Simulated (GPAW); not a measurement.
BaTiO3 (Barioperovskite, Amm2), O K edge of atom 3, with 1 Ti at 1.93 Å and 1 Ti at 2.09 Å (linear, site symmetry m). Method: GPAW, LDA, full core hole (charged cell), 20-atom cell with 6.9 Å between holes, 4×4×4 k points, dipole transitions, Gaussian full width 0.9 eV up to 4 eV, rising linearly to 3.5 eV at 25 eV.

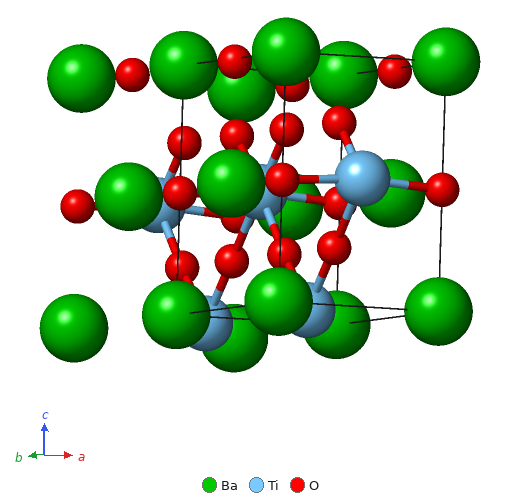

The structure (barium green, titanium blue, oxygen red). 1×2×1 conventional cells are drawn. Some periodic images of atoms are drawn too.

```xyz
5
Lattice="3.9855 0.0000 0.0000 0.0000 2.8369 2.8451 0.0000 -2.8369 2.8451" Properties=species:S:1:pos:R:3 pbc="T T T"
Ba    0.0000    0.0000    0.0000
Ti    1.9928    0.0000    2.9157
O     1.9928    1.3804    4.2594
O     1.9928   -1.3804    4.2594
O     0.0000    0.0000    2.7735
```

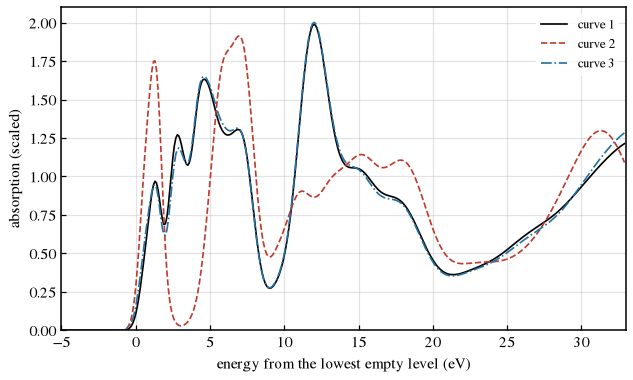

Energy from the lowest empty level; a common scale on which the isotropic spectrum has a mean of 1 over the first 20 eV.

Q: The curves are for the electric vector along different Cartesian axes of the cell as given, averaged over the symmetry-equivalent atoms. Which is which?

Curve 1: along y, main maxima 1.3 eV (0.97), 4.6 eV (1.63), 6.9 eV (1.31) and 12.0 eV (1.99). Curve 2: along x, main maxima 1.3 eV (1.75), 7.0 eV (1.91) and 15.2 eV (1.14). Curve 3: along z, main maxima 1.3 eV (0.95), 2.9 eV (1.19), 4.6 eV (1.65) and 12.0 eV (2.00). A K edge sees empty p states; the first features are O p mixed into the empty d states of the Ti neighbours, and the broad ones above probably into the cations' higher empty bands. Each direction probes the empty orbitals that point along it. The crystal has 2 inequivalent O sites and not all are shown here, while a measurement adds them all. The mesh is coarse (0.28 Å⁻¹ between points), so small maxima may be mesh ripples.

Measured cost of the runs behind these results (GPAW, LDA, BaTiO3, cutoff 500 eV), all on 8 MPI ranks of Arm Neoverse V2, shared host:

| run | atoms | k-mesh | spectrum's k-mesh | empty bands | core hole | wall time |
| --- | --- | --- | --- | --- | --- | --- |
| SCF | 5 | 6×6×6 | – | – | – | 10 s |
| core-level spectrum | 20 | 3×3×3 | 4×4×4 | 176 | FCH | 4.3 min |

[Banner, clock and machine lines of the logs are left out without a mark of their own.]

[Logs are printed without paths, hosts, clocks, repeated set-up lines and the standing remarks that a program may print on its own settings, such as how far it seeks lower states.]

[Hosts, paths, dates, database ids (printed as entryN), source tags and the programs' standing remarks are cut or masked in the printed files.]

[Lists of maxima count a maximum above −3 eV only where it reaches 4 % of the highest in the window and stands out from its surroundings by 2 % of it (1.5 % where it reaches 55 %); shoulders and weaker maxima are passed over, and of the rest the first, up to two pre-edge ones and the few strongest are named.]

[This study's Quantum ESPRESSO runs used version 7.5.]
